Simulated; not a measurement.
# MgF2 (P4_2/mnm): La_Mg, q = +1, part 2 of 2

One charge state (+1) of a substitutional impurity in MgF2 (P4_2/mnm), run in a cell of 72 host atoms with 1 Mg taken out and 1 La put in.

Plane-wave PAW DFT, PBEsol; relaxation and single points of a defect supercell at fixed charge in a uniform background.

So far: Set-up; Geometry, PBEsol.

### Step 3. Single point on the relaxed structure

Level of this step: plane-wave PAW DFT, PBEsol; single point of a charged defect supercell on the structure relaxed with PBEsol; PAW set soft_1.

The relaxed structure is kept and the sampling changed to a 2×2×2 shifted mesh. This run also reports how far each state near the gap is spread.

The sampling is now a 2×2×2 shifted mesh.

qp1.point/input.yaml

```yaml
crystal:
  checkpoint: "../qp1.relax.run"
  host: checkpoint
total_charge: 1
basis:
  ecutwfc: 420
  xc_grid: 2
hamiltonian:
  xc: pbesol
  pseudopotentials: { kind: paw, paw: { folder: soft_1 }, xc_functional: pbe }
kpoints:
  mp_grid: { grid: [2, 2, 2], shift: [0.5, 0.5, 0.5] }
scf:
  occupations: { method: fermi_dirac, width: 0.01 }
  max_iter: 80
output:
  forces: true
  eigenvalues: true
  charged_corrections:
    epsilon: [2.03, 2.03, 2.06]
    static_epsilon: [5.73, 5.73, 4.84]
    defect_position: [0.5, 0.5, 0.666667]
  eigenstates: { localisation: true }
  populations: true
  band_densities: [{ bands: [v1, v1] }, { bands: [c1, c1] }]
  write_density: true
  write_potential: true
  volumetric_format: npy
  elf: true
checkpoint:
  read: "../qp1.relax.run"
  write: "../qp1.point.run"
  compress: false
  write_wavefunctions: false
  write_every: 100000
```

Command:

```
dft run input.yaml --threads 4 --pin off --max-ram 7536MiB --backend cpu --events-out ev --progress --plain --runs-dir out
```

Numbers of over 12 decimals in the logs are rounded to 6 here.

The log of the run:

```text
[...]
crystal.checkpoint: the structure is that of <dir>, a `relax` run, at its step 11: its result, under pbesol at a charge of 1 e; 72 atoms read, 0 with a starting moment; crystal.structure_sha256 for this input is
La: projections on atomic orbitals take those of the free atom [Kr 4d10] 4f0 5s2 5p6 5d1 6s2, of charge +0.00 (hamiltonian.pseudopotentials.projection_atoms); the dataset's partial waves leave at most 1.9e-5 of an orbital's norm unspanned inside its sphere
[...]
Crystal: 72 atoms, lattice volume = 791.292 Å³
Basis set: ecut = 420 eV, 15483 PW (Γ), exchange–correlation on 128×128×128 points (8 copies of the dense FFT grid, shifted against one another)
Bands: 360, of which v1, the nominal top of the filled ones, is band 288 counted from 1 (287 counted from 0)
Symmetry: 1 space group operations
[...]
k-points: 4 of 8 (time reversal used)
[...]
SCF iter   3: F=-88687.311840 eV  HF=-88687.311840 eV  |F-HF|=8.09e-9  |Δ(HF+E_count)|=   4.84e-7  Δρ=2.46e-6  dr2=2.19e-8  ethr=1.74e-11  ⟨swp⟩=10.0  Hψ=8990  notcnv=0
SCF 1 converged in 3 iterations: F = -88687.311840 eV  dr2 = 2.19e-8
[...]
SCF converged after 3 iterations
Free energy (F): -88687.311840 eV
[...]
Internal energy: -88687.311840 eV  (E = F + TS)
E sigma→0 (E₀):  -88687.311840 eV
Fermi energy:    5.895668 eV
[...]
--- Forces (eV/Å), atoms counted from 1 ---
  atom   1  Mg    -0.00028068    -0.00114371     0.00005351
  atom   2  Mg    -0.00027889     0.00010233    -0.00084940
  [... 12 atoms left out ...]
  atom  15  F      0.00286834     0.00094008    -0.00019189
  [... 12 atoms left out ...]
  atom  28  F     -0.00032536    -0.00015042    -0.00079664
  [... 5 atoms left out ...]
  atom  34  F     -0.00048544    -0.00049051     0.00068738
  atom  35  F      0.00226129     0.00041898    -0.00004162
  [... 12 atoms left out ...]
  atom  48  F     -0.00207068     0.00201900     0.00332620
  [... 5 atoms left out ...]
  atom  54  F     -0.00243171     0.00192044    -0.00312511
  [... 1 atom left out ...]
  atom  56  Mg     0.00016640    -0.00051267    -0.00232462
  [... 5 atoms left out ...]
  atom  62  Mg     0.00034351    -0.00037408     0.00237653
  [... 5 atoms left out ...]
  atom  68  La    -0.00446450     0.00599302     0.00041444
  [... 2 atoms left out ...]
  atom  71  F     -0.00009224    -0.00348947    -0.00006321
  [... 1 atom left out ...]
  max |Σ_I F_I| component: 2.41e-5 eV/Å
[...]
F Makov-Payne    = n/a  (the rows are of the electrons' constant alone; dft place-levels tells what screens the charge)
[...]
--- Band table (eV) ---
[...]
[... further k-points left out ...]
--- Löwdin populations: 72 sites ---
  site symbol       q [e]
     0     Mg      8.3425
     1     Mg      8.3416
  [... 12 atoms left out ...]
    14      F      7.5616
  [... 12 atoms left out ...]
    27      F      7.5499
  [... 5 atoms left out ...]
    33      F      7.5499
    34      F      7.7226
  [... 12 atoms left out ...]
    47      F      7.6036
  [... 5 atoms left out ...]
    53      F      7.6036
  [... 1 atom left out ...]
    55     Mg      8.3367
  [... 5 atoms left out ...]
    61     Mg      8.3367
  [... 5 atoms left out ...]
    67     La      9.9868
  [... 2 atoms left out ...]
    70      F      7.5621
  [... 1 atom left out ...]
  spilling = 0.004113 (of n_electrons = 576.000000)
--- Band densities, each state counted as filled ---
  window                                       electrons  max residual (eV)  cut levels
  bands: [v1, v1]                               2.000000             1.1e-9           0
  bands: [c1, c1]                               2.000000             1.2e-4           0
```

The job ended after 78 s (4 threads of Arm Neoverse V1, shared host; peak memory 4.9 GiB).

Under PBEsol at a 2×2×2 shifted mesh the largest force component on this structure is 0.01 eV/Å.

From eigenstates.tsv, first k-point; energies on the run's zero. The participation number counts the atoms that a state is spread over, of 72; bands count from 0.

```
spin  band  energy (eV)  occupation  participation  largest share on  share
both   282        2.314        2.00           28.7               F45   0.06
both   283        2.338        2.00           16.3               F24   0.16
both   284        2.356        2.00           14.8               F24   0.22
both   285        2.383        2.00           20.4                F3   0.09
both   286        2.472        2.00           15.1               F58   0.13
both   287        2.608        2.00           25.0               F24   0.11
both   288        9.184        0.00            1.1              La68   0.94
both   289        9.234        0.00            1.1              La68   0.94
both   290        9.265        0.00            1.1              La68   0.94
both   291        9.269        0.00            1.2              La68   0.93
both   292        9.393        0.00            1.2              La68   0.93
```

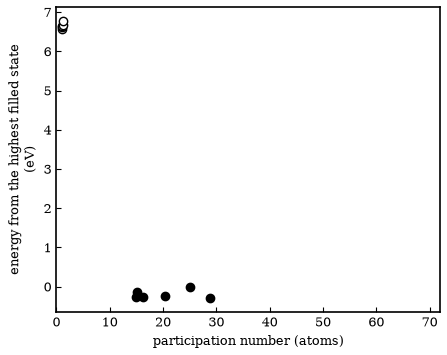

States next to the filling edge at the first k-point: energy against spread. Filled marks are occupied, open marks empty.

Under PBEsol at the first k-point of a 2×2×2 shifted mesh, the highest filled state is spread over 25 of 72 atoms, and the lowest empty one, 6.58 eV above it, is spread over 1 of 72 atoms.

Valence electrons by atom (Löwdin), nearest atoms first, with the excess over far atoms of the same element, which can also hold differences between inequivalent host sites (the log counts sites from 0):

```
atom  distance from the centre (Å)  electrons  excess
La68                          0.40      9.987       -
 F54                          2.08      7.604  -0.171
 F48                          2.08      7.604  -0.171
 F71                          2.19      7.562  -0.212
 F15                          2.20      7.562  -0.213
 F34                          2.45      7.550  -0.225
 F28                          2.46      7.550  -0.225
Mg56                          3.18      8.337  -0.005
```

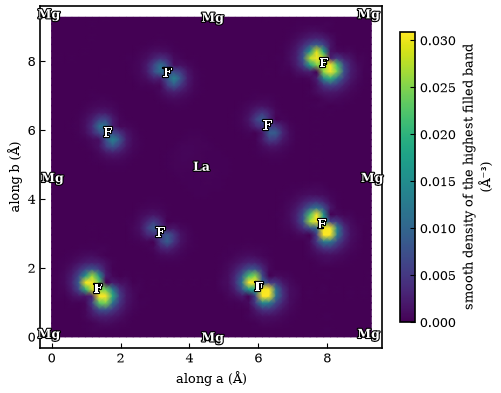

Smooth density of the highest filled band in the ab plane at fractional z = 0.667, through the centre, with atoms of Mg and F and La within 0.45 Å of it.

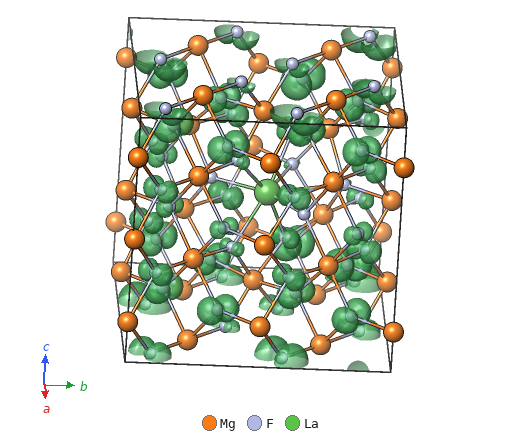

Surface of smooth density of the highest filled band = 0.012 Å⁻³, which holds about 70 % of the integral of its size.

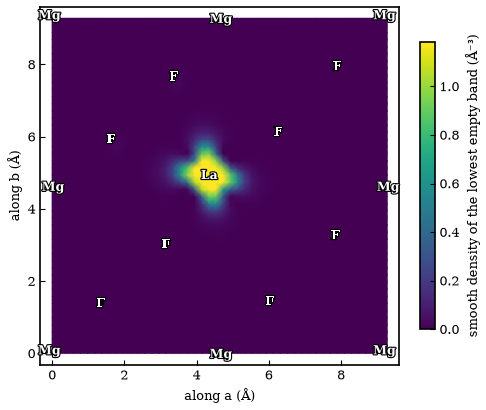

Smooth density of the lowest empty band in the ab plane at fractional z = 0.667, through the centre, with atoms of Mg and F and La within 0.45 Å of it.

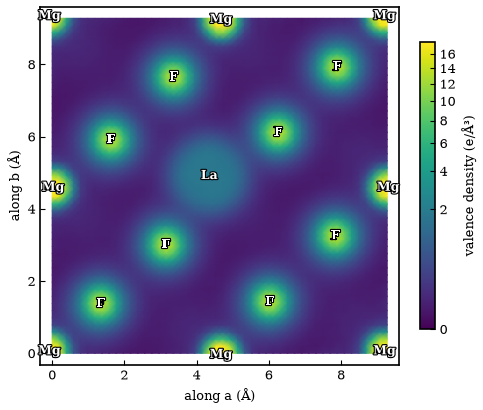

Valence density in the ab plane at fractional z = 0.667, through the centre, with atoms of Mg and F and La within 0.45 Å of it. It is the smooth field of the valence electrons, not physical close to the nuclei. The colour scale is stretched toward low values.

From the caveats of place-levels on the PBEsol run of this state at a 2×2×2 shifted mesh, each cut to its opening words:

- charge +1: it parts from the run at its places by a charge that spreads by about 3.1 Å along one vector (1.6 Å or more is wide), by its potential at epsilon [2.03, 2.03, [...]
- charge +1: its alignment with the host at atomic sites is doubtful: the mean over the far sites moves by +0.0710 eV from their farther parts to their nearer, more than [...]
- charge +1: its displacements don't fall off away from the defect: farther atoms stand 0.038 Å off the host's places

### Step 4. What came out

| Property | Result |
| --- | --- |
| charge | +1 |
| total moment | none, the run has no spin polarisation |
| energy gained in the first finished relaxation of this state as set up | 6.75 eV, from the randomly displaced start |
| largest displacement from the ideal sites | 0.47 Å |
| neighbours of La68 | F 2.24, F 2.24, F 2.25, F 2.25, F 2.35, F 2.35 Å |
| move of La68 off its site | 0.40 Å |
| highest filled state at the first k-point | spread over 25 of 72 atoms |
| lowest empty state at the first k-point | 6.58 eV above it, spread over 1 of 72 atoms |

At charge +1 the cell relaxes by 6.75 eV from its start (a figure that depends in part on that start) in its first finished relaxation; after the last one (PBEsol) atoms stand up to 0.47 Å from the ideal sites; at the first k-point the highest filled state is spread over 25 of 72 atoms and the lowest empty one lies 6.58 eV above it. place-levels (PBEsol) holds charge +1 at 0 μB, and puts (+1/0) at 6.89 eV (with band filling) above the valence top, with a gap of 6.89 eV. The energy fell by 6.747 eV from the randomly displaced start; against the sites as typed, F28 ends farthest off, by 0.47 Å, once the mean shift is taken out. Against a neutral run at the same places, place-levels reads the difference in charge as wide (3.08 Å where it is widest against the cell, wide from 1.61 Å); the carrier so read can be that of either run. Limits: PBEsol makes the gap too small and tends to spread out bound carriers; spin–orbit coupling, which can matter with heavy atoms, is left out.

[Logs are printed without paths, hosts, clocks, repeated set-up lines and the standing remarks that a program may print on its own settings, such as how far it seeks lower states.]

[Hosts, paths, dates, database ids (printed as entryN), source tags and the programs' standing remarks are cut or masked in the printed files.]

[A defect's name tells the site on which it was built; relaxed atoms can leave that site.]

[For some hosts the program warned that the k-mesh of the response run may be too coarse for force constants and the static dielectric constant; such warnings are not shown here.]
